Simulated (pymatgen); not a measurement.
# MoS₂: X-ray powder diffraction

MoS₂, trigonal, space group R3m (No. 160), with a = 3.160 Å and c = 18.450 Å. What is shown is a simulation from the crystal structure: Cu Kα radiation (1.5418 Å), from 0° to 75°, kinematic theory, B factors of 1.1 to 2.0 Å². Lines under 0.5 % of the strongest are left out.

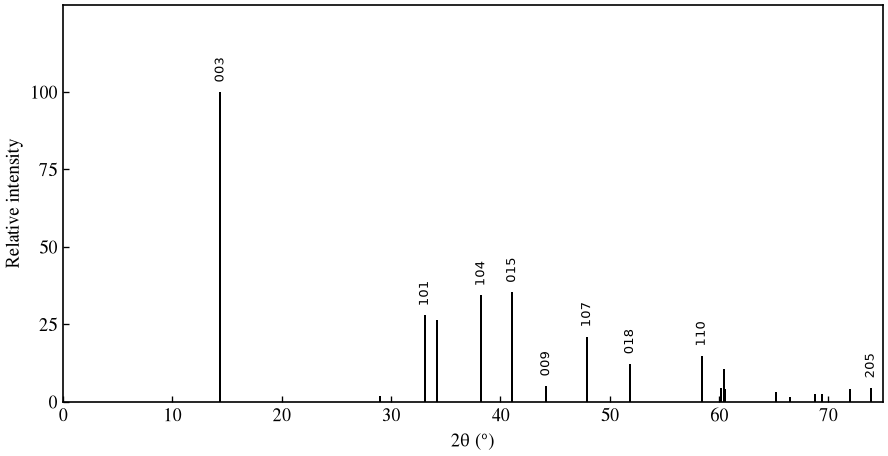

(003) dominates at 2θ = 14.40° (d = 6.150 Å). The next strongest, (015) at 41.06°, reaches 35 % of it. The lines (003), (009) and (0 0 12) are orders of reflection by the same planes, stacked along the long c axis. Beyond 45° no line exceeds 21 %; atomic scattering factors for X-rays fall with angle.

The nine strongest lines:

| 2θ (°) | d (Å) | hkl | planes | relative intensity |
| --- | --- | --- | --- | --- |
| 14.40 | 6.150 | 003 | 2 | 100 |
| 33.09 | 2.707 | 101 | 6 | 28 |
| 34.18 | 2.624 | 012 | 6 | 26 |
| 38.24 | 2.354 | 104 | 6 | 34 |
| 41.06 | 2.198 | 015 | 6 | 35 |
| 47.92 | 1.898 | 107 | 6 | 21 |
| 51.84 | 1.764 | 018 | 6 | 12 |
| 58.41 | 1.580 | 110 | 6 | 15 |
| 60.50 | 1.530 | 113 | 12 | 10 |

Cost of the run (pymatgen, X-ray powder pattern, MoS2): 1.5 s of wall time on 1 thread of Arm Neoverse V1, shared host.
